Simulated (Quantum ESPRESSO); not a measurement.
# BaO: optical spectrum from first principles, part 3 of 3

Aim: the dielectric function of BaO, and the optical constants that follow from it. The cell comes from an older database entry, whose edges can differ from later determinations, mostly by under a per cent.

Quantum ESPRESSO 7.5; DFT, PBE, plane waves with norm-conserving potentials (PseudoDojo), scalar-relativistic, independent-particle optical response without local fields and without the non-local commutator.

So far. Step 2 (Ground state): There is a gap, 2.08 eV on this mesh (points off the mesh can give less), so no carriers' term is needed.

The database entry behind the starting cell differs from later determinations by our own check (about 0.7 % short), so it need not match the best structure at ambient conditions.

### 5. Dielectric function

The spectrum is a sum over vertical transitions between filled and empty bands at the fixed density, so many empty bands are needed.

This step: DFT, PBE, plane waves with norm-conserving potentials (PseudoDojo), scalar-relativistic, independent-particle optical response without local fields and without the non-local commutator (Quantum ESPRESSO 7.5).

epsilon.in reads:

```
&inputpp
  prefix = 'x'
  outdir = './tmp'
  calculation = 'eps'
/
&energy_grid
  smeartype = 'gauss'
  intersmear = 0.2
  wmin = 0.0
  wmax = 22
  nw = 500
/
```

Started as:

```bash
> mpirun -n 4 epsilon.x -nk 4 -in epsilon.in
```

The log of the run:

```text
[banner, memory and clock lines left out]

     Broadcasting variables...

     IMPORTANT: XC functional enforced from input :
     Exchange-correlation= PBE
                           (   1   4   3   4   0   0   0)
     Any further DFT definition will be discarded

     G-vector sticks info

     Fermi energy [eV] is:  8.94606
     The system is a dielectric...
     metallic system: redefining wmin =     0.000000

     Performing eps calculation...

     xx,yy,zz plasmon frequences [eV] are:    18.649752631   18.649752680   18.649752741
```

It took 2.3 s on 4 MPI ranks of Arm Neoverse V1, shared host; peak memory 0.05 GiB; 8.7 s of CPU time.

This step gave:

- electronic dielectric constant ε∞, mean over x, y and z (by symmetry where fewer were run): 4.796
- main peak of Im epsilon, first axis: 7.562 eV

Some rows of epsi_x.dat:

```text
# energy grid [eV]     epsi_x  epsi_y  epsi_z
#
    0.176352705    0.003877729    0.003877729    0.003877729
    1.234468938    0.035284211    0.035284211    0.035284212
    2.292585170    0.451561806    0.451561807    0.451561808
    3.350701403    1.284273070    1.284273071    1.284273072
    4.408817635    1.594859514    1.594859515    1.594859517
    5.466933868    2.583441263    2.583441265    2.583441267
    6.525050100    6.083397154    6.083397157    6.083397159
    7.583166333    8.200041578    8.200041581    8.200041584
    8.641282565    4.633614017    4.633614020    4.633614025
    9.699398798    2.583875327    2.583875331    2.583875336
   10.757515030    0.903941097    0.903941102    0.903941108
   11.815631263    0.893437348    0.893437353    0.893437360
   12.873747495    1.098820729    1.098820736    1.098820744
   13.931863727    2.141890020    2.141890027    2.141890037
   14.989979960    2.865338847    2.865338856    2.865338867
   16.048096192    2.034042564    2.034042574    2.034042587
   17.106212425    2.431104763    2.431104775    2.431104791
   18.164328657    2.119220123    2.119220139    2.119220157
   19.222444890    1.951657884    1.951657902    1.951657925
   20.280561122    1.802551716    1.802551738    1.802551766
   21.338677355    0.942758829    0.942758856    0.942758892
```

The Im ε, any direction has structure finer than the step of the table below, so its rows give means over 1 eV, whole bins alone (the curve runs from 0 to 22 eV). Peaks (eV: height): 5.2: 3.56, 5.9: 4.94, 6.7: 7.54, 7.6: 8.2, 8.5: 5.90, 14.8: 3.17, 16.5: 3.33.

Values under the direct gap are tails of Lorentzian lines. Table of Im ε, any direction by photon energy; means over each step:

| photon energy (eV) | Im ε, any direction |
| --- | --- |
| 1 | 0.0275 |
| 2 | 0.298 |
| 3 | 1.12 |
| 4 | 1.36 |
| 5 | 2.60 |
| 6 | 4.39 |
| 7 | 6.39 |
| 8 | 6.46 |
| 9 | 4.10 |
| 10 | 2.13 |
| 11 | 0.908 |
| 12 | 1.13 |
| 13 | 1.48 |
| 14 | 2.17 |
| 15 | 2.81 |
| 16 | 2.32 |
| 17 | 2.42 |
| 18 | 2.25 |
| 19 | 2.11 |
| 20 | 1.69 |
| 21 | 1.27 |

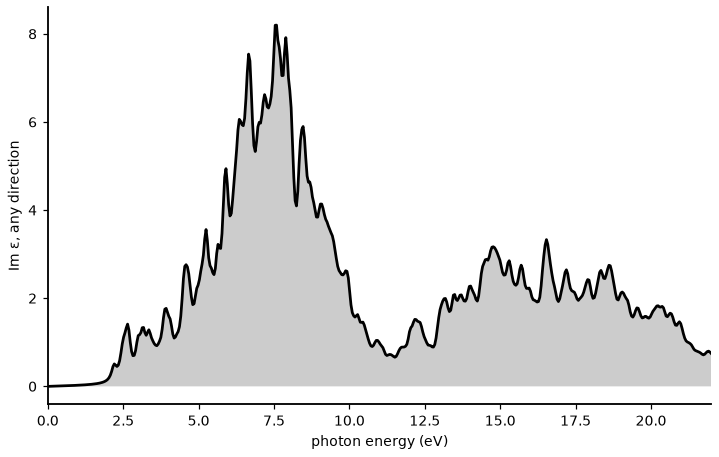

Im ε, any direction against photon energy.

Re ε, any direction against photon energy:

| photon energy (eV) | Re ε, any direction |
| --- | --- |
| 0 | 4.80 |
| 1 | 4.91 |
| 2 | 5.51 |
| 3 | 5.61 |
| 4 | 5.45 |
| 5 | 6.32 |
| 6 | 5.67 |
| 7 | 4.07 |
| 8 | -0.615 |
| 9 | -0.345 |
| 10 | -1.30 |
| 11 | 0.212 |
| 12 | 1.64 |
| 13 | 2.27 |
| 14 | 1.76 |
| 15 | 0.725 |
| 16 | 0.474 |
| 17 | 0.604 |
| 18 | 0.0702 |
| 19 | -0.346 |
| 20 | -0.213 |
| 21 | -0.938 |
| 22 | -0.528 |

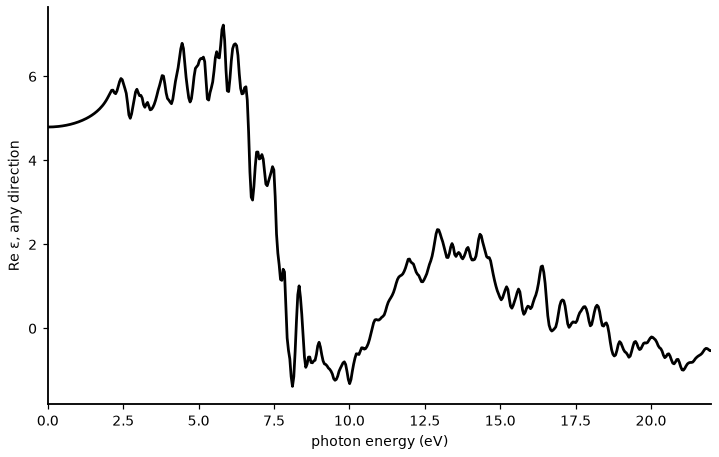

Re ε, any direction against photon energy.

Refractive index n and extinction k against photon energy:

| photon energy (eV) | n | k |
| --- | --- | --- |
| 0 | 2.19 | 0 |
| 2 | 2.35 | 0.0366 |
| 4 | 2.36 | 0.342 |
| 6 | 2.52 | 0.815 |
| 8 | 1.77 | 1.94 |
| 10 | 0.796 | 1.39 |
| 12 | 1.36 | 0.462 |
| 14 | 1.52 | 0.747 |
| 16 | 1.16 | 0.933 |
| 18 | 1.07 | 1.04 |
| 20 | 0.841 | 0.959 |
| 22 | 0.438 | 0.848 |

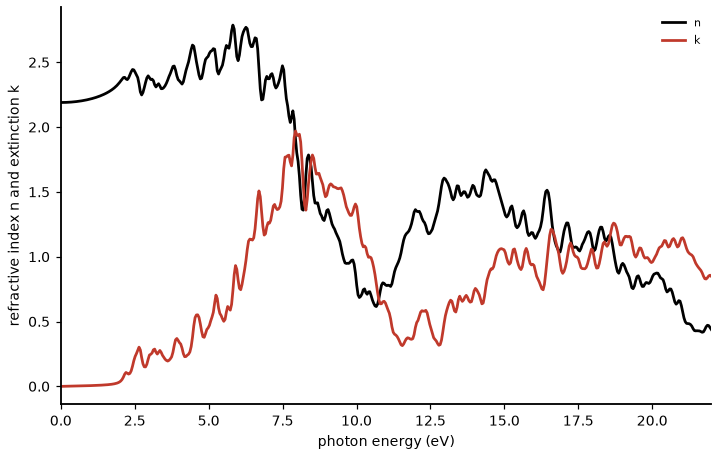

Refractive index n and extinction k against photon energy.

The loss function −Im 1/ε at q → 0, any direction has structure finer than the step of the table below, so its rows give means over 1 eV, whole bins alone (the curve runs from 0 to 22 eV). Peaks (eV: height): 10.8: 1.11, 11.2: 1.07, 12.4: 0.447, 16.1: 0.463, 16.9: 0.502, 19.9: 0.625, 21.8: 0.946.

Values under the direct gap are tails of Lorentzian lines. The loss function −Im 1/ε at q → 0, any direction by energy loss; means over each step:

| energy loss (eV) | loss function −Im 1/ε at q → 0, any direction |
| --- | --- |
| 1 | 0.00112 |
| 2 | 0.00912 |
| 3 | 0.0368 |
| 4 | 0.0376 |
| 5 | 0.0612 |
| 6 | 0.0712 |
| 7 | 0.112 |
| 8 | 0.157 |
| 9 | 0.237 |
| 10 | 0.428 |
| 11 | 0.883 |
| 12 | 0.366 |
| 13 | 0.259 |
| 14 | 0.270 |
| 15 | 0.317 |
| 16 | 0.387 |
| 17 | 0.413 |
| 18 | 0.438 |
| 19 | 0.458 |
| 20 | 0.561 |
| 21 | 0.556 |

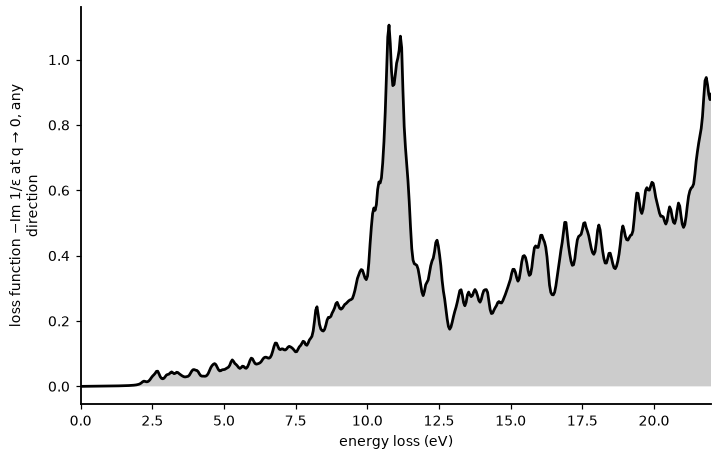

Loss function −Im 1/ε at q → 0, any direction, plotted against energy loss.

The reflectivity at normal incidence, any direction has structure finer than the step of the table below, so its rows give means over 1 eV, whole bins alone (the curve runs from 0 to 22 eV). Peaks (eV: height): 6.7: 31.0, 8.1: 39.1, 8.6: 36.0, 9.5: 35.8, 10.1: 38.9, 19.3: 29.9, 21.4: 42.6.

Table of reflectivity at normal incidence, any direction by photon energy; means over each step:

| photon energy (eV) | reflectivity at normal incidence, any direction (%) |
| --- | --- |
| 1 | 14.4 |
| 2 | 16.2 |
| 3 | 16.5 |
| 4 | 17.9 |
| 5 | 20.1 |
| 6 | 24.5 |
| 7 | 28.1 |
| 8 | 33.9 |
| 9 | 33.2 |
| 10 | 32.5 |
| 11 | 13.0 |
| 12 | 5.23 |
| 13 | 7.57 |
| 14 | 11.3 |
| 15 | 17.3 |
| 16 | 15.3 |
| 17 | 19.5 |
| 18 | 18.0 |
| 19 | 26.5 |
| 20 | 25.2 |
| 21 | 36.9 |

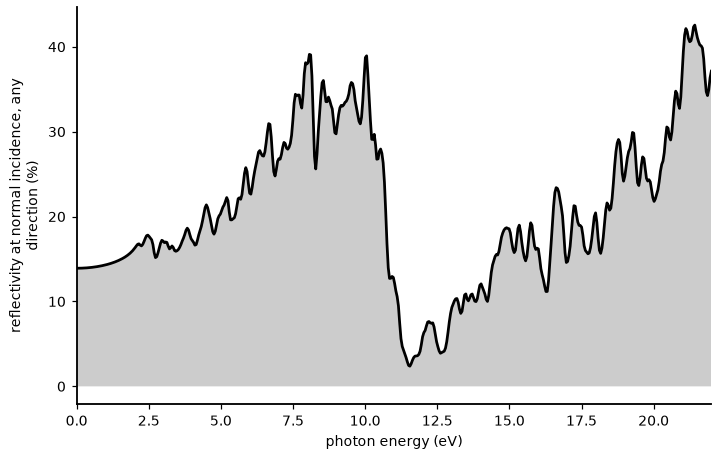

Reflectivity at normal incidence, any direction against photon energy.

Optical constants at common wavelengths, from n + ik = √ε:

| wavelength (nm) | n | k | R (%) | 1/α |
| --- | --- | --- | --- | --- |
| 1064 | 2.23 | 0.007 | 14.5 | 12 µm |
| 800 | 2.26 | 0.012 | 15.0 | 5.2 µm |
| 633 | 2.34 | 0.031 | 16.1 | 1.6 µm |
| 532 | 2.40 | 0.099 | 17.0 | 426 nm |
| 450 | 2.26 | 0.199 | 15.2 | 180 nm |
| 405 | 2.37 | 0.252 | 17.0 | 128 nm |
| 193 | 2.63 | 1.134 | 27.3 | 14 nm |

Below the direct gap, k and the depth come from the tails of the Lorentzian lines, not from transitions.

Rows near the edge hang on the gap, which this functional as a rule makes too small, and phonon-assisted absorption is left out.

### 6. What came out

```
electronic dielectric constant ε∞, mean over x, y and z (by symmetry where fewer were run) (independent particles) : 4.80
main peak of Im epsilon, first axis                                                                                : 7.56 eV
```

In words: At this level (PBE, independent particles) BaO has ε∞ = 4.80 and n = 2.21 at 1550 nm, and Im ε peaks at 7.6 eV. Distinct maxima of Im ε, read by a parabola through the highest points, lie at 6.67 eV (7.6), 7.56 eV (8.2), 7.89 eV (7.9) and 8.45 eV (5.9). Excitons and phonon-assisted transitions are missing, and so are local fields; PBE gaps are as a rule too small, which pulls the onset down and ε∞ up. Spin-orbit coupling is left out although heavy atoms are present. epsilon.x leaves out the commutator of the non-local potential, so its intensities are off, as a rule too high. The sum runs over mesh points, so small or evenly spaced maxima can still be ripples of the mesh.

[Machine, clock, banner and «Message from routine» lines are left out of the logs.]

[Logs are printed without paths, hosts, clocks, repeated set-up lines and the standing remarks that a program may print on its own settings, such as how far it seeks lower states.]

[Hosts, paths, dates, database ids (printed as entryN), source tags and the programs' standing remarks are cut or masked in the printed files.]
